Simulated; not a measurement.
# BNH (quartet): correlated methods under varied settings at distance N2–H3 = 1.262 Å

What do other methods and options give for BNH (quartet) at this geometry, and how long do they take?

Method: the settings change from run to run; program: unnamed code, Gaussian basis.

20 further runs of the same task are left out: 1 for a mislabelled method, 1 for a known fault of the program, 12 that didn't finish, 6 set aside as unsound or not needed.

## Step 1: What is computed

The geometry derives from a PBE0/def2-TZVP stationary point (not a proven minimum). One bond is set to the value named and the two fragments are kept rigid.

3 atoms, charge 0, spin multiplicity 4.

Atoms are counted from 1 here; the program's logs count them from 0.

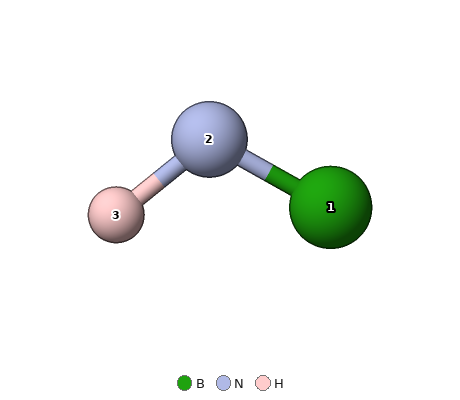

The structure; boron green, nitrogen light blue, hydrogen pink; atoms are numbered from 1 in the order of the file.

As a file:

```xyz
3
charge 0, multiplicity 4
B     0.00000    0.07187    0.86823
N     0.00000   -0.12550   -0.58347
H     0.00000    0.97318   -1.20439
```

## Step 2: MP2 on ROHF/6-31G

File in.yaml:

```yaml
crystal:
  periodic: [false, false, false]
  atoms:
    - {symbol: B, position_ang: [0.000000, 0.071867, 0.868231]}
    - {symbol: N, position_ang: [0.000000, -0.125502, -0.583471]}
    - {symbol: H, position_ang: [0.000000, 0.973184, -1.204385]}
basis:
  gaussian: {orbitals: 6-31G}
magnetization: {spin_polarized: false, initial_magnetization: 3}
correlation: {method: mp2, electrons: outside_noble_gas}
```

Command:

```sh
> dft run in.yaml --threads 1 --pin off --events-out ev --progress --plain --max-ram 2393MiB
```

The log of the run:

```text
Functional definition: HF
  name "HF"
  cite "Fock, Z. Phys. 61, 126 (1930) doi:10.1007/BF01340294"
  parent pbe
  exchange = exact_x
  correlation = 0
290 factors; integrals over basis functions are off by at most 2.3e-4 eV
mean field evaluation 1: about -2160.3266 eV, gradient 9.4e0 eV
mean field evaluation 2: about -2160.3303 eV, gradient 9.5e0 eV
mean field evaluation 4: about -2162.1504 eV, gradient 3.5e0 eV
mean field evaluation 8: about -2162.3670 eV, gradient 2.2e-1 eV
mean field evaluation 16: about -2162.0515 eV, gradient 1.9e-2 eV
mean field evaluation 32: about -2162.2412 eV, gradient 7.0e-1 eV
mean field evaluation 64: about -2162.2817 eV, gradient 8.0e-1 eV
mean field evaluation 96: about -2162.3681 eV, gradient 3.3e-6 eV
mean field -2162.36807754 eV, -79.4655611440 hartree, gradient 3.3e-6 eV, S^2 3.750000; 12 other end points of the search recorded, 0 dependent functions left out
mean field evaluation 128: about -2161.8552 eV, gradient 2.1e0 eV
mean field evaluation 160: about -2160.5919 eV, gradient 1.8e-4 eV
2 core orbitals not correlated: weight in the atoms' cores, before any rotation towards them, 1.000 or more for the frozen orbitals, at most 0.000 for the correlated occupied ones
reference -2162.36807754 eV, -79.4655611440 hartree; 6, 3 occupied and 12, 15 virtual orbitals, 290 factors
second order -2.99592349 eV of doubles, -0.02745851 eV of singles
Total energy: -2165.39145955 eV, -79.5766683834 hartree
```

Wall time 0.39 s (1 thread of Arm Neoverse V1, shared host).

## Step 3: CCSDT(Q)/cc-pVDZ

File in.yaml:

```yaml
crystal:
  periodic: [false, false, false]
  atoms:
    - {symbol: B, position_ang: [0.000000, 0.071867, 0.868231]}
    - {symbol: N, position_ang: [0.000000, -0.125502, -0.583471]}
    - {symbol: H, position_ang: [0.000000, 0.973184, -1.204385]}
basis:
  gaussian: {orbitals: cc-pVDZ, point_charges: [{charge: 0.50, position_ang: [3.110, -0.508, 0.264]}]}
magnetization: {spin_polarized: true, initial_magnetization: 3}
hamiltonian: {xc: {name: PBE}}
correlation: {method: ccsdt_q, electrons: valence}
```

Same command.

The log of the run:

```text
Functional definition: PBE
  name "PBE"
  cite "Perdew, Burke & Ernzerhof, Phys. Rev. Lett. 77, 3865 (1996) doi:10.1103/PhysRevLett.77.3865"
  parent pbe
  parameter kappa = 0.804
  parameter beta = 0.06672455060314922
  exchange = pbe_x(kappa = kappa, mu = beta*pi^2/3)
  correlation = pbe_c(beta = beta)
605 factors; integrals over basis functions are off by at most 2.3e-7 eV
mean field evaluation 1: about -2170.1537 eV, gradient 2.1e1 eV
mean field evaluation 2: about -2170.1507 eV, gradient 2.1e1 eV
mean field evaluation 4: about -2171.7083 eV, gradient 8.5e0 eV
mean field evaluation 8: about -2172.2748 eV, gradient 1.2e-1 eV
mean field evaluation 16: about -2172.2637 eV, gradient 1.8e-1 eV
mean field evaluation 32: about -2172.2685 eV, gradient 1.1e-1 eV
mean field evaluation 64: about -2172.2754 eV, gradient 2.5e-2 eV
mean field evaluation 96: about -2172.2293 eV, gradient 6.3e-1 eV
mean field -2172.27624862 eV, -79.8296797149 hartree, gradient 4.6e-6 eV, S^2 3.752639; 8 other end points of the search recorded, 0 dependent functions left out
2 core orbitals not correlated: weight in the atoms' cores, before any rotation towards them, 1.000 or more for the frozen orbitals, at most 0.000 for the correlated occupied ones
reference -2162.91611961 eV, -79.4857013184 hartree; 6, 3 occupied and 25, 28 virtual orbitals, 605 factors
second order -5.23478904 eV of doubles, -0.31825313 eV of singles
cycle   1  -5.67614778 eV  change   -1.2e-1 eV  update   7.5e-2
cycle   2  -5.93436605 eV  change   -2.6e-1 eV  update   4.3e-2
cycle   3  -6.14580963 eV  change   -2.1e-1 eV  update   1.9e-2
cycle   4  -6.14082964 eV  change    5.0e-3 eV  update   8.4e-3
cycle   5  -6.13972344 eV  change    1.1e-3 eV  update   6.1e-3
cycle   6  -6.14413372 eV  change   -4.4e-3 eV  update   3.6e-3
cycle   7  -6.14744428 eV  change   -3.3e-3 eV  update   2.9e-3
cycle   8  -6.14816918 eV  change   -7.2e-4 eV  update   2.3e-3
cycle   9  -6.14833506 eV  change   -1.7e-4 eV  update   2.0e-3
cycle  10  -6.14833642 eV  change   -1.4e-6 eV  update   1.8e-3
cycle  11  -6.14935780 eV  change   -1.0e-3 eV  update   1.6e-3
cycle  12  -6.14984294 eV  change   -4.9e-4 eV  update   1.5e-3
cycle  13  -6.15029725 eV  change   -4.5e-4 eV  update   1.5e-3
cycle  14  -6.15057283 eV  change   -2.8e-4 eV  update   1.4e-3
cycle  15  -6.15116792 eV  change   -6.0e-4 eV  update   1.2e-3
cycle  16  -6.15189588 eV  change   -7.3e-4 eV  update   1.1e-3
cycle  17  -6.15310332 eV  change   -1.2e-3 eV  update   8.1e-4
cycle  18  -6.15285969 eV  change    2.4e-4 eV  update   5.4e-4
cycle  19  -6.15293783 eV  change   -7.8e-5 eV  update   3.8e-4
cycle  20  -6.15287212 eV  change    6.6e-5 eV  update   2.5e-4
cycle  21  -6.15281517 eV  change    5.7e-5 eV  update   1.8e-4
cycle  22  -6.15287511 eV  change   -6.0e-5 eV  update   1.5e-4
cycle  23  -6.15289042 eV  change   -1.5e-5 eV  update   1.2e-4
cycle  24  -6.15291227 eV  change   -2.2e-5 eV  update   9.0e-5
cycle  25  -6.15294155 eV  change   -2.9e-5 eV  update   6.3e-5
cycle  26  -6.15296672 eV  change   -2.5e-5 eV  update   4.4e-5
cycle  27  -6.15295935 eV  change    7.4e-6 eV  update   2.9e-5
cycle  28  -6.15296782 eV  change   -8.5e-6 eV  update   2.0e-5
cycle  29  -6.15295726 eV  change    1.1e-5 eV  update   1.2e-5
cycle  30  -6.15295550 eV  change    1.8e-6 eV  update   9.5e-6
cycle  31  -6.15295471 eV  change    8.0e-7 eV  update   7.5e-6
cycle  32  -6.15295937 eV  change   -4.7e-6 eV  update   5.4e-6
cycle  33  -6.15296310 eV  change   -3.7e-6 eV  update   4.0e-6
cycle  34  -6.15296356 eV  change   -4.6e-7 eV  update   2.8e-6
cycle  35  -6.15296345 eV  change    1.1e-7 eV  update   2.1e-6
cycle  36  -6.15296287 eV  change    5.8e-7 eV  update   1.5e-6
cycle  37  -6.15296422 eV  change   -1.3e-6 eV  update   1.1e-6
cycle  38  -6.15296483 eV  change   -6.1e-7 eV  update   8.8e-7
cycle  39  -6.15296605 eV  change   -1.2e-6 eV  update   6.7e-7
cycle  40  -6.15296620 eV  change   -1.5e-7 eV  update   4.5e-7
perturbative correction -0.01865623 eV, -0.0006856037 hartree
Total energy: -2169.08774204 eV, -79.7125042594 hartree
```

Wall time 18 s (1 thread of Arm Neoverse V1, shared host).

From the report: ⟨S²⟩ of the determinant 3.753 (pure quartet: 3.75); correlation -6.1716 eV; T1 0.041; largest double amplitude 0.08. The orbitals are Kohn-Sham ones, so correlation energy and T1 don't compare with those on Hartree-Fock orbitals.

## Step 4: HF/def2-SVPD

File in.yaml:

```yaml
crystal:
  periodic: [false, false, false]
  atoms:
    - {symbol: B, position_ang: [0.000000, 0.071867, 0.868231]}
    - {symbol: N, position_ang: [0.000000, -0.125502, -0.583471]}
    - {symbol: H, position_ang: [0.000000, 0.973184, -1.204385]}
basis:
  gaussian: {orbitals: def2-SVPD}
magnetization: {spin_polarized: true, initial_magnetization: 3}
hamiltonian: {xc: hf}
output: {orbitals: {seedname: orbitals}}
```

Same command.

The log of the run:

```text
Functional definition: HF
  name "HF"
  cite "Fock, Z. Phys. 61, 126 (1930) doi:10.1007/BF01340294"
  parent pbe
  exchange = exact_x
  correlation = 0
506 factors; their error is unknown
mean field evaluation 1: about -2158.8133 eV, gradient 1.0e1 eV
mean field evaluation 2: about -2160.2404 eV, gradient 5.9e0 eV
mean field evaluation 4: about -2161.3286 eV, gradient 2.7e0 eV
mean field evaluation 8: about -2161.6906 eV, gradient 2.3e-1 eV
mean field evaluation 16: about -2161.7295 eV, gradient 2.8e-5 eV
mean field evaluation 32: about -2161.7146 eV, gradient 1.2e-1 eV
mean field evaluation 64: about -2161.0682 eV, gradient 4.9e0 eV
mean field evaluation 96: about -2160.5965 eV, gradient 2.8e0 eV
mean field evaluation 128: about -2160.1256 eV, gradient 4.3e0 eV
mean field evaluation 160: about -2161.7295 eV, gradient 3.5e-3 eV
mean field -2161.72950103 eV, -79.4420938898 hartree, gradient 8.6e-6 eV, S^2 3.758523; 6 other end points of the search recorded, 0 dependent functions left out
reference -2161.72950103 eV, -79.4420938898 hartree; 8, 5 occupied and 40, 43 virtual orbitals, 506 factors
Total energy: -2161.72950103 eV, -79.4420938898 hartree
```

Wall time 0.69 s (1 thread of Arm Neoverse V1, shared host).

From the report: ⟨S²⟩ of the determinant 3.759 (pure quartet: 3.75).

## Step 5: BCCD on ROHF/6-31G*

File in.yaml:

```yaml
crystal:
  periodic: [false, false, false]
  atoms:
    - {symbol: B, position_ang: [0.000000, 0.071867, 0.868231]}
    - {symbol: N, position_ang: [0.000000, -0.125502, -0.583471]}
    - {symbol: H, position_ang: [0.000000, 0.973184, -1.204385]}
basis:
  gaussian: {orbitals: "6-31G*"}
magnetization: {spin_polarized: false, initial_magnetization: 3}
correlation: {method: bccd, electrons: outside_noble_gas}
output: {forces: true}
```

Launched as before.

The log of the run:

```text
Functional definition: HF
  name "HF"
  cite "Fock, Z. Phys. 61, 126 (1930) doi:10.1007/BF01340294"
  parent pbe
  exchange = exact_x
  correlation = 0
310 factors; integrals over basis functions are off by at most 9.4e-4 eV
mean field evaluation 1: about -2161.0265 eV, gradient 1.0e1 eV
mean field evaluation 2: about -2161.0280 eV, gradient 1.0e1 eV
mean field evaluation 4: about -2162.8588 eV, gradient 3.7e0 eV
mean field evaluation 8: about -2163.1111 eV, gradient 2.2e-1 eV
mean field evaluation 16: about -2163.0843 eV, gradient 1.5e0 eV
mean field evaluation 32: about -2162.9616 eV, gradient 1.2e0 eV
mean field evaluation 64: about -2162.7654 eV, gradient 6.3e-3 eV
mean field evaluation 96: about -2162.1487 eV, gradient 1.9e-1 eV
mean field evaluation 128: about -2159.0070 eV, gradient 1.6e-2 eV
mean field evaluation 160: about -2161.3848 eV, gradient 6.5e0 eV
mean field evaluation 192: about -2159.0098 eV, gradient 3.5e-1 eV
mean field evaluation 224: about -2158.2937 eV, gradient 3.1e0 eV
mean field evaluation 256: about -2163.1119 eV, gradient 7.7e-2 eV
mean field evaluation 288: about -2154.9692 eV, gradient 9.5e0 eV
mean field evaluation 320: about -2159.0070 eV, gradient 2.8e-4 eV
mean field evaluation 352: about -2157.8657 eV, gradient 1.1e-2 eV
mean field evaluation 384: about -2161.0107 eV, gradient 1.3e-1 eV
mean field -2163.11191433 eV, -79.4928966416 hartree, gradient 3.4e-6 eV, S^2 3.750000; 11 other end points of the search recorded, 0 dependent functions left out
mean field evaluation 416: about -2163.0053 eV, gradient 2.8e0 eV
mean field evaluation 448: about -2162.7662 eV, gradient 2.3e0 eV
determinant -2163.11191433 eV, -79.4928966416 hartree, with singles and doubles -2168.50673900 eV, -79.6911527917 hartree
determinant -2162.76535426 eV, -79.4801607941 hartree, with singles and doubles -2168.06578192 eV, -79.6749479177 hartree
determinant -2162.14900062 eV, -79.4575102154 hartree, with singles and doubles -2167.60759147 eV, -79.6581097292 hartree
determinant -2161.01091995 eV, -79.4156865225 hartree, with singles and doubles -2166.27322406 eV, -79.6090726313 hartree
determinant -2163.11191433 eV, -79.4928966416 hartree, with singles and doubles -2168.50942690 eV, -79.6912515700 hartree
determinant -2162.76535426 eV, -79.4801607941 hartree, with singles and doubles -2168.07199956 eV, -79.6751764119 hartree
2 core orbitals not correlated: weight in the atoms' cores, before any rotation towards them, 1.000 or more for the frozen orbitals, at most 0.000 for the correlated occupied ones
reference -2163.11191433 eV, -79.4928966416 hartree; 6, 3 occupied and 24, 27 virtual orbitals, 310 factors
second order -4.64327007 eV of doubles, -0.07002530 eV of singles
cycle   1  -5.38568196 eV  change    1.2e-2 eV  update   9.3e-3
cycle   2  -5.38653160 eV  change   -8.5e-4 eV  update   2.6e-3
cycle   3  -5.38533682 eV  change    1.2e-3 eV  update   1.4e-3
cycle   4  -5.38469595 eV  change    6.4e-4 eV  update   7.5e-4
cycle   5  -5.38501021 eV  change   -3.1e-4 eV  update   4.2e-4
cycle   6  -5.38501799 eV  change   -7.8e-6 eV  update   2.0e-4
cycle   7  -5.38502775 eV  change   -9.8e-6 eV  update   8.4e-5
cycle   8  -5.38504278 eV  change   -1.5e-5 eV  update   3.5e-5
cycle   9  -5.38505028 eV  change   -7.5e-6 eV  update   1.4e-5
cycle  10  -5.38505066 eV  change   -3.7e-7 eV  update   5.4e-6
cycle  11  -5.38505092 eV  change   -2.6e-7 eV  update   2.3e-6
cycle  12  -5.38505049 eV  change    4.3e-7 eV  update   1.2e-6
cycle  13  -5.38505020 eV  change    2.9e-7 eV  update   6.3e-7
cycle  14  -5.38505005 eV  change    1.5e-7 eV  update   3.2e-7
cycle  15  -5.38505002 eV  change    3.5e-8 eV  update   1.6e-7
cycle  16  -5.38504999 eV  change    3.0e-8 eV  update   8.9e-8
cycle  17  -5.38504997 eV  change    1.5e-8 eV  update   5.4e-8
the calculation of the forces begins
Total energy: -2168.49696430 eV, -79.6907935780 hartree
Atom 0 at     0.000000     0.071867     0.868231 Å, force     0.000000     0.074433     0.017650 eV/Å
Atom 1 at     0.000000    -0.125502    -0.583471 Å, force     0.000000     3.098525    -1.906001 eV/Å
Atom 2 at     0.000000     0.973184    -1.204385 Å, force    -0.000000    -3.172958     1.888352 eV/Å
Dipole moment:    -0.000000     0.262999     0.010894 e Å
```

Run time: 2.7 s. Hardware: 1 thread of Arm Neoverse V1, shared host.

From the report: correlation -5.3850 eV; largest double amplitude 0.04.

## Step 6: MRCISD+Q(7,8)/6-31G

Changes to in.yaml since step 5:

```diff
@@ -7,5 +7,5 @@
 basis:
-  gaussian: {orbitals: "6-31G*"}
+  gaussian: {orbitals: 6-31G}
 magnetization: {spin_polarized: false, initial_magnetization: 3}
-correlation: {method: bccd, electrons: outside_noble_gas}
-output: {forces: true}
+hamiltonian: {pseudopotentials: {relativity: scalar}}
+correlation: {method: fic_mrcisd_q, electrons: all, active_space: {window: {electrons: 7, orbitals: 8}}}
```

Same command.

The log of the run:

```text
Functional definition: HF
  name "HF"
  cite "Fock, Z. Phys. 61, 126 (1930) doi:10.1007/BF01340294"
  parent pbe
  exchange = exact_x
  correlation = 0
290 factors; integrals over basis functions are off by at most 2.3e-4 eV
mean field evaluation 1: about -2161.2521 eV, gradient 9.4e0 eV
mean field evaluation 2: about -2161.2558 eV, gradient 9.4e0 eV
mean field evaluation 4: about -2163.0727 eV, gradient 3.5e0 eV
mean field evaluation 8: about -2163.2914 eV, gradient 2.2e-1 eV
mean field evaluation 16: about -2162.9758 eV, gradient 1.9e-2 eV
mean field evaluation 32: about -2163.1655 eV, gradient 7.0e-1 eV
mean field evaluation 64: about -2163.2059 eV, gradient 8.0e-1 eV
mean field evaluation 96: about -2163.2925 eV, gradient 3.4e-6 eV
mean field -2163.29251065 eV, -79.4995334339 hartree, gradient 3.4e-6 eV, S^2 3.750000; 12 other end points of the search recorded, 0 dependent functions left out
reference -2163.29251065 eV, -79.4995334339 hartree; 8, 5 occupied and 12, 15 virtual orbitals, 290 factors
state -2165.32521170 eV, -79.5742338198 hartree
contracted CI cycle   1: correlation 0.00000000 eV, 0.0000000000 hartree, residual 1.13e1 eV
contracted CI cycle   2: correlation -1.55102852 eV, -0.0569992466 hartree, residual 2.42e0 eV
contracted CI cycle   3: correlation -1.64084466 eV, -0.0602999289 hartree, residual 7.36e-1 eV
contracted CI cycle   4: correlation -1.64976175 eV, -0.0606276262 hartree, residual 2.85e-1 eV
contracted CI cycle   5: correlation -1.65116261 eV, -0.0606791066 hartree, residual 1.13e-1 eV
contracted CI cycle   6: correlation -1.65137227 eV, -0.0606868114 hartree, residual 4.08e-2 eV
contracted CI cycle   7: correlation -1.65139879 eV, -0.0606877863 hartree, residual 1.40e-2 eV
contracted CI cycle   8: correlation -1.65140186 eV, -0.0606878989 hartree, residual 4.76e-3 eV
contracted CI cycle   9: correlation -1.65140219 eV, -0.0606879110 hartree, residual 1.55e-3 eV
state -2165.32521170 eV, -79.5742338198 hartree; corrected -2167.02667478 eV, -79.6367614348 hartree
Total energy: -2167.02667478 eV, -79.6367614348 hartree
Relativity: scalar
```

Wall time 7 s (1 thread of Arm Neoverse V1, shared host).

From the report: 792 determinants; active occupations 1.97, 1.95, 1.00, 1.00, 0.99, 0.06, 0.02, 0.02.

## Step 7: The runs in one table

Where basis and cores are those of an earlier FCI/6-31G run (-2166.0944 eV), and the state is the same kind, the miss against it is given.

```
                                                    level         correlated  functions  energy (eV)  from FCI (meV)    time
                                        MP2 on ROHF/6-31G  outside noble gas         20   -2165.3915           703.0  0.39 s
CCSDT(Q)/cc-pVDZ (beside a point charge, on PBE orbitals)            valence         33   -2169.0877                    18 s
                                             HF/def2-SVPD                            48   -2161.7295                  0.69 s
                                      BCCD on ROHF/6-31G*  outside noble gas         32   -2168.4970                   2.7 s
                     MRCISD+Q(7,8)/6-31G (relativity set)                all         20   -2167.0267                     7 s
```

## Step 8: Results

```
quantity                                                            value
    runs                                                                5
quickest                                        MP2 on ROHF/6-31G, 0.39 s
 slowest  CCSDT(Q)/cc-pVDZ (beside a point charge, on PBE orbitals), 18 s
```

In words: Total energies in different bases, with other cores or another treatment of relativity can't be set against each other. CCSDT(Q)/cc-pVDZ (beside a point charge, on PBE orbitals) took 46 times as long as MP2 on ROHF/6-31G; the jobs differ in more than the method.
